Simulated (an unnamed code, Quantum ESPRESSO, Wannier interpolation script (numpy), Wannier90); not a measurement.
# PtAu: intrinsic spin Hall effect, part 2 of 2

Aim: the intrinsic spin Hall conductivity of PtAu and its change with filling.

Quantum ESPRESSO and Wannier90; PBE, plane waves, spinors with spin–orbit coupling; Wannier interpolation.

So far. Step 2 (SCF on spinors): The run, held to time reversal, converged; its Fermi energy lies at 21.43 eV on this program's zero.

**7. Check of the interpolation**

Level of this step: PBE plane-wave DFT on spinors with spin-orbit coupling, PseudoDojo norm-conserving fully relativistic potentials; Wannier interpolation (Wannier90).

Before any sum the model is held against the path.

The input, w.win:

```
(the same file with)
geninterp = true
```

Started as:

```
$ OMP_NUM_THREADS=1 postw90.x w > geninterp.out
```

Log:

```text
[excerpt: banners, tables of k-points and intermediate centres left out]
                                    SYSTEM
                                    ------
                              Lattice Vectors (Ang)
                    a_1     1.409648   0.813861   4.753406
                    a_2    -1.409648   0.813861   4.753406
                    a_3     0.000000  -1.627721   4.753406
                   Unit Cell Volume:      32.72026  (Ang^3)
                        Reciprocal-Space Vectors (Ang^-1)
                    b_1     2.228637   1.286704   0.440609
                    b_2    -2.228637   1.286704   0.440609
                    b_3     0.000000  -2.573408   0.440609
 *----------------------------------------------------------------------------*
 |   Site       Fractional Coordinate          Cartesian Coordinate (Ang)     |
 +----------------------------------------------------------------------------+
 | pt   1   0.50000   0.50000   0.50000   |    0.00000  -0.00000   7.13011    |
 | au   1   0.00000   0.00000   0.00000   |    0.00000   0.00000   0.00000    |
 *----------------------------------------------------------------------------*
 *-------------------------------- POSTW90 -----------------------------------*
 |  Number of Wannier Functions               :                36             |
 |  Number of electrons per state             :                 1             |
 |  Scissor shift applied to conduction bands :             0.000             |
 |  Number of valence bands                   :       not defined             |
 |  Fermi energy (eV)                         :             0.000             |
 |  Output verbosity (1=low, 5=high)          :                 1             |
 |  Timing Level (1=low, 5=high)              :                 1             |
[... cut ...]
 *----------------------------------------------------------------------------*
 *----------------------------------------------------------------------------*
 *------------------------Generic Band Interpolation--------------------------*
 |  Compute Properties at given k-points      :                 T             |
 |  Calculate band gradients                  :                 F             |
 |  Write data into a single file             :                 T             |
 *----------------------------------------------------------------------------*
 *---------------------------------- K-MESH ----------------------------------*
 +----------------------------------------------------------------------------+
 |                    Distance to Nearest-Neighbour Shells                    |
 |                    ------------------------------------                    |
 |          Shell             Distance (Ang^-1)          Multiplicity         |
 |          -----             -----------------          ------------         |
 +----------------------------------------------------------------------------+
 | The b-vectors are chosen automatically                                     |
 | The following shells are used:                       1,  2                 |
 +----------------------------------------------------------------------------+
 |                        Shell   # Nearest-Neighbours                        |
 |                        -----   --------------------                        |
 |                          1               2                                 |
 |                          2               6                                 |
 +----------------------------------------------------------------------------+
 | Completeness relation is fully satisfied [Eq. (B1), PRB 56, 12847 (1997)]  |
 +----------------------------------------------------------------------------+
 |                  b_k Vectors (Ang^-1) and Weights (Ang^2)                  |
 |                  ----------------------------------------                  |
 |            No.         b_k(x)      b_k(y)      b_k(z)        w_b           |
 |            ---        --------------------------------     --------        |
 +----------------------------------------------------------------------------+
 |                           b_k Directions (Ang^-1)                          |
 |                           -----------------------                          |
 |            No.           x           y           z                         |
 |            ---        --------------------------------                     |
 +----------------------------------------------------------------------------+
 Reading restart information from file w.chk :
 written on   at 01:10:47 ... done
 *---------------------------------------------------------------------------*
 |                      Generic Band Interpolation routines                  |
 *---------------------------------------------------------------------------*
 |                                All done.                                  |
 *---------------------------------------------------------------------------*
 *===========================================================================*
 *===========================================================================*
 All done: postw90 exiting
```

Wannier model against the run's bands. The electronic bands at the labelled points (eV, zero at the Fermi level; # counts the bands kept):

```
point    #17    #18    #19    #20    #21    #22    #23    #24
    Γ  -2.01  -2.01  -0.94  -0.94  -0.89  -0.89  -0.19  -0.19
    T  -2.54  -2.54  -2.31  -2.31  -1.29  -1.29  -0.71  -0.71
   H2  -1.31  -1.31  -0.62  -0.62   4.22   4.22   4.65   4.65
   H0  -1.31  -1.31  -0.62  -0.62   4.22   4.22   4.65   4.65
    L  -1.50  -1.50   0.27   0.27   1.73   1.73   2.64   2.64
    Γ  -2.01  -2.01  -0.94  -0.94  -0.89  -0.89  -0.19  -0.19
```

The same for DFT:

```
point    #17    #18    #19    #20    #21    #22    #23    #24
    Γ  -2.01  -2.01  -0.94  -0.94  -0.89  -0.89  -0.19  -0.19
    T  -2.54  -2.54  -2.31  -2.31  -1.29  -1.29  -0.71  -0.71
   H2  -1.31  -1.31  -0.62  -0.62   4.14   4.14   4.52   4.52
   H0  -1.31  -1.31  -0.62  -0.62   4.14   4.14   4.52   4.52
    L  -1.50  -1.50   0.27   0.27   1.73   1.73   2.64   2.64
    Γ  -2.01  -2.01  -0.94  -0.94  -0.89  -0.89  -0.19  -0.19
```

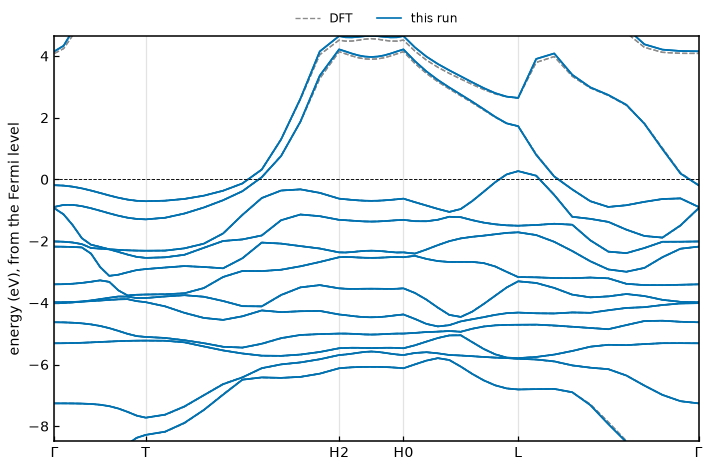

Electronic bands along the path; dashed: DFT.

Numbers from this step:

| Item | Value |
| --- | --- |
| miss along the path near the Fermi energy, r.m.s. | 0.0049 eV |
| miss along the path near the Fermi energy, largest | 0.034 eV |

**8. Sums over the zone**

The spin Berry curvature peaks sharply where spin–orbit coupling splits states near the Fermi energy, so the sum is repeated on finer meshes, and a temperature smooths the occupation step.

A script takes Wannier90's subspace and gauge as they are, with no iterations of its own, and reads the exact spin matrices. Pairs of states closer than 0.02 eV are damped in the spin and orbital sums (the key broadening serves the optics alone). Meshes are rounded to multiples of the Wannier mesh, and the results are averaged over the point group, which imposes its zeros and equalities. The key l_leaves_out drops the listed p shells from the orbital operator. 

The input, berry.in:

```
seed = w
model = wannier90
reduce_mesh = true
fermi_energy = 21.43437
temperature = 100
threads = 4
electrons = 21
meshes = 24 24 24  48 48 48  72 72 72
outer_window = 11.47 61.29
frozen_window = 11.47 24.43
l_leaves_out = 2 5  # p shells of the metals
broadening = 0.2
```

Started as:

```
$ python berry.py berry.in
```

Log:

```text
Wannier interpolation of Berry-phase quantities

 bands 74, functions 36, k-points 216 (6 6 6), neighbours 8
 states in the outer window: 68 to 72; frozen: 20 to 24
 subspace: Omega_I = 28.6020 A^2 [...]; least singular value of the projections 1.43e-01; [...]; share on the trial orbitals 0.9951
 total spread 49.2043 A^2
   n      centre (A)                     spread (A^2)
   1    0.0000    0.0000    7.1301     1.9379
   2    0.0000    0.0000    7.1301     1.9379
   3    0.0000    0.0000    7.1301     2.1874
   4    0.0000    0.0000    7.1301     2.1874
   5    0.0000    0.0000    7.1301     2.1488
   6    0.0000    0.0000    7.1301     2.1488
[...]
sums are averaged over 24 operations of the point group (12 with time reversal)
 Fermi level of the model for 21 electrons at 100 K: 21.3811 eV (-53 meV from the typed one)
 model ready after 13 s

 anomalous Hall conductivity at the Fermi level (S/cm)
   mesh            T = 0: yz          zx          xy    |  T: yz          zx          xy       seconds   points summed
   24   24   24          0.0         0.0         0.0  |         0.0         0.0         0.0      10.5     13824
   48   48   48          0.0         0.0         0.0  |         0.0         0.0         0.0      11.1     14040
   72   72   72          0.0         0.0         0.0  |         0.0         0.0         0.0      31.0     40824
 mesh 24 24 24: spin Hall z:xy x:yz y:zx    1320.3    1508.6    1360.2; orbital    1228.8     382.6     901.9; Nernst   0.000   0.000   0.000
 mesh 48 48 48: spin Hall z:xy x:yz y:zx    1374.1    1499.3    1351.7; orbital    1236.4     378.4     901.6; Nernst   0.000   0.000   0.000
 mesh 72 72 72: spin Hall z:xy x:yz y:zx    1363.6    1501.8    1353.8; orbital    1209.4     384.4     895.9; Nernst   0.000   0.000   0.000
 largest part removed by the averaging on the shifted mesh 24 24 24 (noise of model and mesh): ahc 0, shc 8, ohc 10

 at the Fermi level, T = 100 K: states below 21.013, density of states 1.167 /eV a cell
[...]
plasma energies xx yy zz (eV):    6.665    6.665    4.803
[...]
spin Hall conductivity ((hbar/e) S/cm); rows current, columns field
   x       -38.8        0.0        0.0
             0.0       38.8     1501.8
             0.0    -1353.8        0.0
   y         0.0       38.8    -1501.8
            38.8        0.0        0.0
          1353.8        0.0        0.0
   z         0.0     1363.6        0.0
         -1363.6        0.0        0.0
             0.0        0.0        0.0
 orbital (atom-centred) Hall conductivity ((hbar/e) S/cm); rows current, columns field
   x        54.5        0.0        0.0
             0.0      -54.5      384.4
             0.0     -895.9        0.0
   y         0.0      -54.5     -384.4
           -54.5        0.0        0.0
           895.9        0.0        0.0
   z         0.0     1209.4        0.0
         -1209.4        0.0        0.0
             0.0        0.0        0.0
[...]
done after 66 s
```

Run time: 66 s. Hardware: 4 threads; peak memory 0.74 GiB; 4 min of CPU time.

Counting electrons on the dense mesh moves the Fermi energy by -53 meV from the typed one; the mesh and smearing of the self-consistent run and the miss of the model all enter. All sums of the script use the moved value.

The model follows the run's bands within 1.5 eV of the Fermi energy to 4.9 meV r.m.s. and 34 meV at worst, inside the 50 and 400 meV that were set as limits.

On the meshes from coarse to fine the spin Hall component z:xy at 100 K reads 1320, 1374 and 1364 (hbar/e) S/cm. The last step changes it by under 1 %, so at the Fermi energy the sum has settled for this model.

T = 100 K, mesh [72, 72, 72]. Spin Hall conductivity against shift of the Fermi energy, zero at the neutral filling; values in (hbar/e) S/cm:

| shift of the Fermi energy (eV) | z:xy | x:yz | y:zx |
| --- | --- | --- | --- |
| -1.4 | 824 | 624 | 816 |
| -1.2 | 588 | 1184 | 1101 |
| -1.0 | 5.4 | 1260 | 893 |
| -0.8 | 744 | 1795 | 1316 |
| -0.6 | 1277 | 1868 | 1573 |
| -0.4 | 1455 | 1728 | 1566 |
| -0.2 | 1415 | 1580 | 1453 |
| 0.0 | 1364 | 1502 | 1354 |
| 0.2 | 1478 | 1411 | 1290 |
| 0.4 | 1423 | 1213 | 1141 |
| 0.6 | 1070 | 926 | 898 |
| 0.8 | 797 | 757 | 748 |
| 1.0 | 647 | 649 | 646 |
| 1.2 | 530 | 560 | 560 |
| 1.4 | 459 | 503 | 504 |

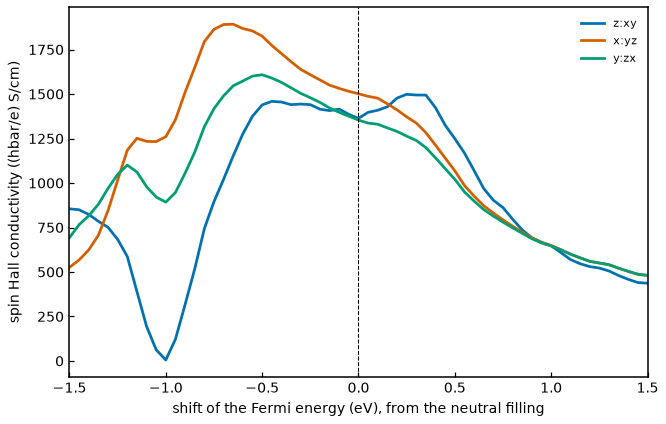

Spin Hall conductivity, plotted against shift of the Fermi energy.

Lorentzian half width 0.2 eV; sound only where both levels lie in the frozen window. The interband conductivity by photon energy:

```csv
photon energy (eV),Re xx = Re yy (S/cm),Re zz (S/cm)
0.000,1451,3622
0.500,3470,5801
1.000,5311,5811
1.500,5188,5110
2.000,5286,4823
2.500,4560,4460
3.000,4124,4179
3.500,3862,3908
4.000,3763,3686
4.500,3758,3582
5.000,3820,3712
5.500,3963,3847
6.000,4106,4176
```

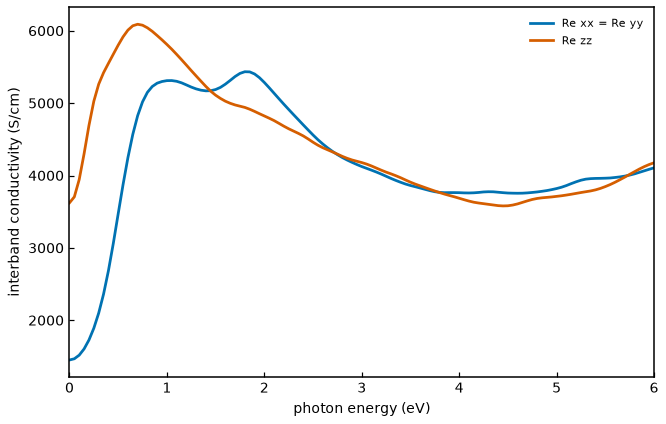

Interband conductivity against photon energy.

**9. Spin Hall conductivity by postw90**

postw90 gives one component by its own formula, as a check of size and sign.

The input, w.win:

```
(the same file with)
berry = true
berry_task = shc
shc_method = qiao
berry_kmesh = 18 18 18
shc_alpha = 1
shc_beta = 2
shc_gamma = 3
kubo_adpt_smr = false
kubo_smr_fixed_en_width = 0.1
fermi_energy_min = 20.4344
fermi_energy_max = 22.4344
fermi_energy_step = 0.1
```

Started as:

```
$ OMP_NUM_THREADS=1 mpirun -n 4 postw90.x w > shc.out
```

Log:

```text
[excerpt: banners, tables of k-points and intermediate centres left out]
                                    SYSTEM
                                    ------
                              Lattice Vectors (Ang)
                    a_1     1.409648   0.813861   4.753406
                    a_2    -1.409648   0.813861   4.753406
                    a_3     0.000000  -1.627721   4.753406
                   Unit Cell Volume:      32.72026  (Ang^3)
                        Reciprocal-Space Vectors (Ang^-1)
                    b_1     2.228637   1.286704   0.440609
                    b_2    -2.228637   1.286704   0.440609
                    b_3     0.000000  -2.573408   0.440609
 *----------------------------------------------------------------------------*
 |   Site       Fractional Coordinate          Cartesian Coordinate (Ang)     |
 +----------------------------------------------------------------------------+
 | pt   1   0.50000   0.50000   0.50000   |    0.00000  -0.00000   7.13011    |
 | au   1   0.00000   0.00000   0.00000   |    0.00000   0.00000   0.00000    |
 *----------------------------------------------------------------------------*
 *-------------------------------- POSTW90 -----------------------------------*
 |  Number of Wannier Functions               :                36             |
 |  Number of electrons per state             :                 1             |
 |  Scissor shift applied to conduction bands :             0.000             |
 |  Number of valence bands                   :       not defined             |
 |  Fermi energy     :      21 steps from   20.434 to   22.434 eV             |
 |  Output verbosity (1=low, 5=high)          :                 1             |
 |  Timing Level (1=low, 5=high)              :                 1             |
[... cut ...]
 +----------------------------------------------------------------------------+
 | Completeness relation is fully satisfied [Eq. (B1), PRB 56, 12847 (1997)]  |
 +----------------------------------------------------------------------------+
 |                  b_k Vectors (Ang^-1) and Weights (Ang^2)                  |
 |                  ----------------------------------------                  |
 |            No.         b_k(x)      b_k(y)      b_k(z)        w_b           |
 |            ---        --------------------------------     --------        |
 +----------------------------------------------------------------------------+
 |                           b_k Directions (Ang^-1)                          |
 |                           -----------------------                          |
 |            No.           x           y           z                         |
 |            ---        --------------------------------                     |
 +----------------------------------------------------------------------------+
 Reading restart information from file w.chk :
 written on   at 01:10:47 ... done
 Reading overlaps from w.mmn in get_AA_R
 Reading spin matrices from w.spn in get_SS_R : Created
 Reading spin matrices from w.spn in get_SHC_R : Created
 Reading overlaps from w.mmn in get_SHC_R
 Properties calculated in module  b e r r y
   * Spin Hall Conductivity
     Qiao's SHC (Phys.Rev.B 98.214402)
     Fermi energy scan
 Calculation started
   k-points       wall      diff
 Interpolation grid: 18 18 18
 Using fixed smearing
       fixed smearing width    0.100 eV
 Output data files related to Spin Hall conductivity:
   * w-shc-fermiscan.dat
 All done: postw90 exiting
```

T = 0 K, mesh [18, 18, 18]. The spin Hall conductivity, z:xy by shift of the Fermi energy, zero at the Fermi energy typed for the model:

```
shift of the Fermi energy (eV)  spin Hall conductivity, z:xy ((hbar/e) S/cm)
                        -1.000                                           177
                        -0.900                                           120
                        -0.800                                           784
                        -0.700                                          1224
                        -0.600                                          1256
                        -0.500                                          1415
                        -0.400                                          1365
                        -0.300                                          1307
                        -0.200                                          1232
                        -0.100                                          1187
                         0.000                                          1041
                         0.100                                          1448
                         0.200                                          1646
                         0.300                                          1618
                         0.400                                          1677
                         0.500                                          1473
                         0.600                                          1029
                         0.700                                           676
                         0.800                                           444
                         0.900                                           428
                         1.000                                           419
```

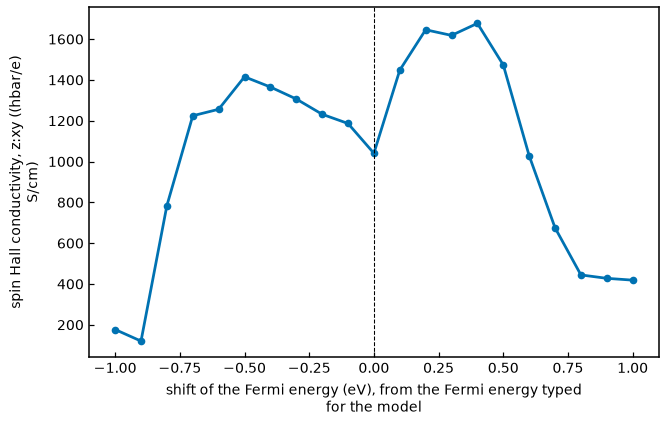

Spin Hall conductivity, z:xy, plotted against shift of the Fermi energy.

The scan is centred on the Fermi energy typed for the model. At zero temperature and on this coarse mesh it is a rough check: at zero shift it gives 1041, and the dense sum at 100 K gave 1364 for this component, at a Fermi energy moved by -53 meV. The two also damp close pairs of states differently (0.1 and 0.02 eV), which matters where spin–orbit splittings are that small.

**10. Size in conductance quanta**

The volume an atom is 16.36 Å³, and its cube root, d = 2.54 Å, serves as a length scale. One conductance quantum over that length gives (e²/h)/d = 3.874×10⁻⁵ S / 2.54×10⁻⁸ cm = 1525 S/cm. The computed 1364 (ħ/e) × S/cm is 0.89 of that. For a sample with a resistivity of 50 μΩ cm (σ = 2×10⁴ S/cm, a value assumed for the example) the spin Hall angle, θ = (2e/ħ) σ_s/σ, would be 2 × 1364/20000 = 14 %; authors who leave out the factor 2 quote half of that.

**11. Outcome**

| Item | Value |
| --- | --- |
| spin Hall conductivity z:xy (spin:current,field) at 100 K | 1364 (hbar/e) S/cm |
| Wannier functions | 36, miss along the path 4.9 meV r.m.s. near the Fermi energy |

What this shows: The spin Hall conductivity z:xy is 1364 (hbar/e) S/cm, of the size found in the strongest spin Hall conductors. Within ±1.0 eV this spin Hall component is largest in size, about 1499, with the Fermi energy shifted by 0.25 eV; away from zero shift the mesh wasn't checked. Along the transition series the intrinsic spin Hall conductivity tends to be negative up to about seven s and d electrons an atom and positive beyond, following the sign of L·S. This crystal has 10, and its sign follows the trend. Only the intrinsic part is computed; wherever there are carriers, scattering adds side-jump and skew parts of either sign. The cell comes from a database of computed structures and need not be a phase that has been made.

[Logs and program files are shortened in this print: banners, set-up blocks, solver, clock and traceback lines can be left out without a mark of their own.]

[Logs are printed without paths, hosts, clocks, repeated set-up lines and the standing remarks that a program may print on its own settings, such as how far it seeks lower states.]

[Hosts, paths, dates, database ids (printed as entryN), source tags and the programs' standing remarks are cut or masked in the printed files.]

[Where a cell is said to come from a database of computed structures, the database is the Materials Project.]

[Lattice constants of own cells that a recipe calls measured were typed without a cited source.]

[This study's Quantum ESPRESSO runs used version 7.5.]
